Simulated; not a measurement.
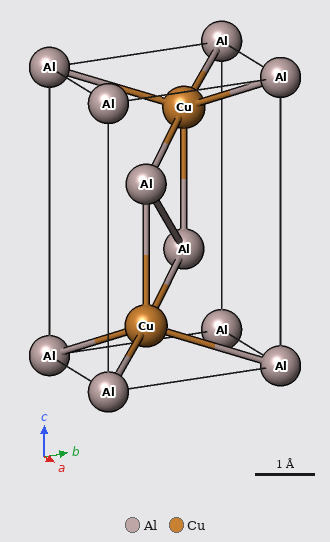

*The input geometry (ball-and-stick view of the cell of the calculation, seen slightly off an axis). An atom can appear more than once, as a periodic image.*

**Run report: Al$_{3}$Cu$_{2}$, single-point calculation**

The run: single-point calculation of Al$_{3}$Cu$_{2}$ (P-3m1, 5 atoms in the cell). Method and program: DFT PBEsol, scalar-relativistic, plane waves, PAW, no spin polarisation.

The structure derives from a Materials Project entry. It belongs to a series of runs on one base structure; here: states by energy: transport at constant relaxation time.

The program's output:
```
Warning: checkpoint.read: basis.xc_grid differs: saved 2, current 1 (points along each axis for each point of the dense box; where the key is left out runs that use forces, runs that use the stress, dielectric runs by a finite field, finite-displacement phonons, runs of phonons.displacement_patterns under a GGA or a meta-GGA, phonons by method: dfpt, dielectric runs by the response, runs on support functions, runs on PAW files under a meta-GGA or a hybrid on one, runs at kind: all_electron or under a hybrid on a GGA, runs under a text's formulas of a gradient, and runs on PAW files that evaluate rPW86 or Becke's exchange or LYP's correlation can take a finer level, which can go by the root key accuracy; a number is taken as typed: the saved number, typed, holds this deck to the state's level, where the deck is accepted there); the SCF iterates at this deck's level from the saved density; a trajectory continued from that state goes on on another energy surface; basis.xc_grid: 2, typed and accepted, keeps it on the saved one
band count auto-derived: 30 (N_el = 47.0; filled up to band 24; 29 by the electrons, moments and atoms)
Engine: dft, aarch64-unknown-linux-gnu
Pseudopotentials: kind: paw
Pseudopotential: Al, paw, valence charge 3, recommended cutoff 420 eV (normal), Al.paw
Pseudopotential: Cu, paw, valence charge 19, recommended cutoff 420 eV (normal), Cu.paw
Functional definition: PBEsol
  exchange = pbesol_x
  correlation = pbesol_c
Crystal: 5 atoms, lattice volume = 72.617 Å³
Basis set: ecut = 420 eV, 1397 PW (Γ)
Bands: 30, of which v1, the nominal top of the filled ones, is band 24 counted from 1 (23 counted from 0)
Symmetry: 12 space group operations
Space group: P-3m1 (ITA 164), of the structure as read, at distance tolerance 4.2e-5 Å
k-points: 131 of 1152
Non-local potential: Al, projectors of the file, l = 0: 2, l = 1: 2, l = 2: 1
Non-local potential: Cu, projectors of the file, l = 0: 3, l = 1: 2, l = 2: 3, l = 3: 1
PAW form: soft (Blöchl's): semilocal exchange-correlation on the pseudo side does not see the compensation charge
PAW frozen core: Al, regenerated for the run's functional, and the local potential with it (the file was generated under x = pbe(κ = 0.804, μ = 0.2195149727645171), c = pbe(β = 0.06672455060314922))
PAW frozen core: Cu, regenerated for the run's functional, and the local potential with it (the file was generated under x = pbe(κ = 0.804, μ = 0.2195149727645171), c = pbe(β = 0.06672455060314922))
PAW one-centre angular grid: Al, 110 points (default); XC on 64 Gauss nodes
PAW one-centre angular grid: Cu, 590 points (default); XC on 64 Gauss nodes
Initial density: read from a saved state, or passed on in memory by an earlier SCF of this step, an earlier step, the calling program or the single point that the run made first
Initial wavefunctions: pseudopotential atomic-orbital guess
Functional: x = pbesol(κ = 0.804, μ = 0.12345679012345678), c = pbesol(β = 0.046)
iter 1 solved again at ethr=1.18e-7 eV; its pass at ethr=3.10e-3 eV (dr2=5.56e-5 eV) is discarded
SCF iter   1: F=—  HF=-14752.086128 eV  |F-HF|=—  |Δ(HF+E_count)|=         —  Δρ=1.10e-6  dr2=6.55e-10  ethr=1.18e-7  ⟨swp⟩=3.0  Hψ=27607  notcnv=0
eigensolver tolerance schedule: the retry pair's looser diagonalisation over-reported the residual by 84780.10 of it (diagonalisation noise at an unbounded share of the residual, at the tolerance the schedule requests for it); recorded, not acted on — ethr = c·dr2/N_el stays at c = 1.0e-1
preconditioner: auto → Kerker (q_TF=auto, 2.537 Å⁻¹)  [metal: Δε(μ)=0.028 eV  Ē_g=8.081 eV  σ=0.150 eV  W_gap=0.05  n_scr=22 (ndim 8)  ℏωp=24.3 eV  f_vac=0.000  D(μ)=1.28/eV (n_scr^D=8)]
iter 2 did not close the SCF: its close was put off for the readings that it lacked (scf_convergence_deferred on its scf_iter line)
SCF iter   2: F=-14752.086128 eV  HF=-14752.086128 eV  |F-HF|=8.37e-11  |Δ(HF+E_count)|=   8.02e-9  Δρ=6.76e-7  dr2=2.88e-10  ethr=1.39e-12  ⟨swp⟩=3.1  Hψ=9192  notcnv=0
iter 3 did not close the SCF: its close was put off for the readings that it lacked (scf_convergence_deferred on its scf_iter line)
SCF iter   3: F=-14752.086128 eV  HF=-14752.086128 eV  |F-HF|=3.64e-11  |Δ(HF+E_count)|=  2.18e-11  Δρ=2.44e-7  dr2=2.91e-11  ethr=1.00e-12  ⟨swp⟩=2.2  Hψ=5604  notcnv=0
iter 4 did not close the SCF: its close was put off for the readings that it lacked (scf_convergence_deferred on its scf_iter line)
SCF iter   4: F=-14752.086128 eV  HF=-14752.086128 eV  |F-HF|=7.28e-12  |Δ(HF+E_count)|=  1.09e-11  Δρ=8.15e-8  dr2=2.77e-12  ethr=1.00e-12  ⟨swp⟩=1.0  Hψ=3930  notcnv=0
iter 5 did not close the SCF: its close was put off for the readings that it lacked (scf_convergence_deferred on its scf_iter line)
SCF iter   5: F=-14752.086128 eV  HF=-14752.086128 eV  |F-HF|=3.64e-12  |Δ(HF+E_count)|=    0.00e0  Δρ=2.66e-8  dr2=3.63e-13  ethr=1.00e-12  ⟨swp⟩=1.0  Hψ=3930  notcnv=0
SCF iter   6: F=-14752.086128 eV  HF=-14752.086128 eV  |F-HF|=0.00e0  |Δ(HF+E_count)|=  3.64e-12  Δρ=6.89e-9  dr2=3.29e-14  ethr=1.00e-12  ⟨swp⟩=1.1  Hψ=8468  notcnv=0
SCF 1 converged in 6 iterations: F = -14752.086128 eV  dr2 = 3.29e-14
  greatest PAW one-centre occupation: 1.000 electrons in one spin orbital (limit 2), on the Cu atom at site 4 (counted from 0), in its partial waves of l = 0
```

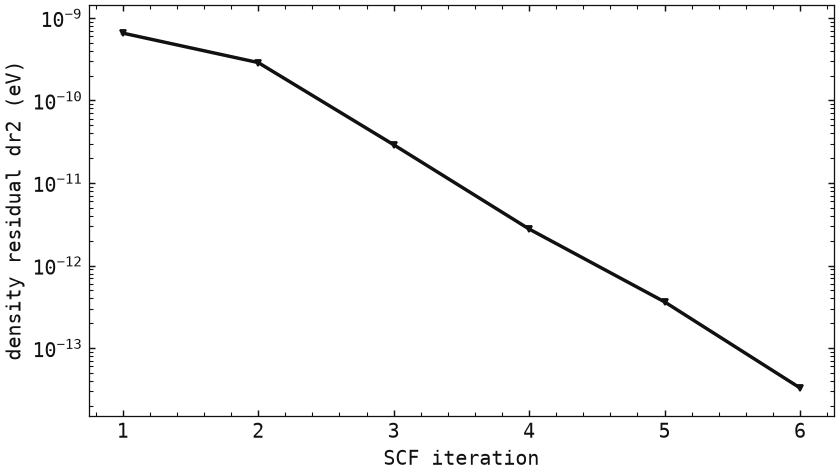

*Convergence of the self-consistent field: density residual dr2 against the SCF iteration.*

The residual falls at every step.

```
NSCF: frozen V_eff on 8 k-points
SCF converged after 6 iterations
Free energy (F): -14752.086128 eV
Harris-Foulkes:  -14752.086128 eV  (|F-HF|=0.00e0)
Internal energy: -14751.990454 eV  (E = F + TS)
E sigma→0 (E₀):  -14752.038291 eV
Entropy (-TS):   -0.095674 eV (-19.135 meV/atom)
Fermi energy:    11.219060 eV
--- Per-component energies (eV) ---
  E_band       = -932.917897
  E_kinetic    = 671.930665
  E_local      = -11644.150920  (includes V_loc(G=0)·N_el)
  E_nonlocal   = 803.244057
  E_hartree    = 5226.238779
  E_xc         = -299.257797
  E_vxc        = -322.293549  (∫ρ·V_xc dr)
  E_paw        = -4608.322030  (= ΣΔE_a)
  E_vpaw       = -894.126228  (= ΣTr[D̂ρ^β])
  E_aug_tail   = 0.000516  (compensation charges beyond the density's cutoff)
  E_ewald      = -4902.143546
  E_core_change = 0.469821  (= ΣΔE_core)
  E_smearing   = -0.095674  (= −TS)
  E_closure    = -0.000000  (closes the sum)
  Σ components = -14752.086128   (vs F -14752.086128, Δ=0.00e0)
--- Band table (eV; the first three rows and the last of 131) ---
  k-point 0: bands = ["-102.7498", "-102.7484", "-60.2674", "-60.2615", "-60.2565", "-60.2565", "-60.2494", "-60.2494", "-0.0424", "4.8140", "5.3254", "5.8940", "5.8940", "6.2548", "6.2548", "6.7718", "6.7718", "7.1519", "7.1519", "7.6125", "7.6132", "11.0275", "11.0275", "12.5788", "12.5788", "13.7133", "14.0837", "16.5553", "16.5604", "16.5604"]
  k-point 1: bands = ["-102.7498", "-102.7484", "-60.2674", "-60.2615", "-60.2565", "-60.2565", "-60.2494", "-60.2494", "0.0463", "4.2337", "5.5578", "5.8812", "5.8812", "6.2467", "6.2467", "6.7928", "6.7928", "7.1126", "7.1517", "7.1517", "8.6379", "11.1289", "11.1289", "12.6289", "12.6289", "13.7348", "14.1368", "15.7229", "15.7229", "16.3474"]
  k-point 2: bands = ["-102.7498", "-102.7484", "-60.2674", "-60.2615", "-60.2565", "-60.2565", "-60.2494", "-60.2494", "0.3060", "3.3211", "5.7308", "5.8525", "5.8525", "6.2260", "6.2260", "6.8481", "6.8481", "6.9303", "7.1454", "7.1454", "10.0778", "11.4264", "11.4264", "12.7613", "12.7613", "13.7974", "14.2841", "14.6793", "14.6793", "15.6148"]
  k-point 130: bands = ["-102.7491", "-102.7491", "-60.2658", "-60.2658", "-60.2575", "-60.2516", "-60.2516", "-60.2485", "4.4094", "4.5376", "4.5376", "4.9462", "4.9462", "5.7813", "6.4624", "6.4624", "6.4836", "6.8554", "7.1114", "7.1114", "7.4121", "7.4732", "7.4732", "8.8347", "15.9436", "16.3628", "16.3628", "17.2723", "17.2723", "17.8710"]
```

The run was set up as follows.

Input:
```yaml
crystal:
  lattice:
    - [4.1010445753, 0.0, 0.0]
    - [-2.0505222877, 3.5516087843, 0.0]
    - [0.0, 0.0, 4.9855871847]
  atoms:
    - { symbol: Al, position: [0.0, 0.0, 0.0] }
    - { symbol: Al, position: [0.3333333333, 0.6666666667, 0.3517106672] }
    - { symbol: Al, position: [0.6666666667, 0.3333333333, 0.6482893328] }
    - { symbol: Cu, position: [0.3333333333, 0.6666666667, 0.8428408282] }
    - { symbol: Cu, position: [0.6666666667, 0.3333333333, 0.1571591718] }
basis:
  ecutwfc: 420
kpoints:
  mp_grid: { grid: [12, 12, 8] }
hamiltonian:
  xc: pbesol
scf:
  occupations: { method: fermi_dirac, width: 0.15 }
output:
  eigenvalues: true
  states_by_energy: {}
checkpoint:
  read: start.run
  write: ck
  compress: false
  write_wavefunctions: false
  write_every: 100000
```

Launch command:
```bash
dft run input.yaml --threads 2 --pin off --max-ram 6144MiB --backend cpu --events-out ev --progress --plain --runs-dir out
```

Results in brief:

- outcome: converged
- space group (tolerance 0.01 Å): P-3m1 (164)
- electrons treated: 47
- free energy: −14752.0861 eV
- Fermi energy: 11.219 eV
- gap on the k-point mesh: none (metallic)
- hardware: 2 threads of Arm Neoverse V2, 24 GiB of memory available, shared host
- wall time: 7.3 min (CPU time 14 min)
- peak memory: 1.1 GiB

Results for this metal are sensitive to the k-point mesh.
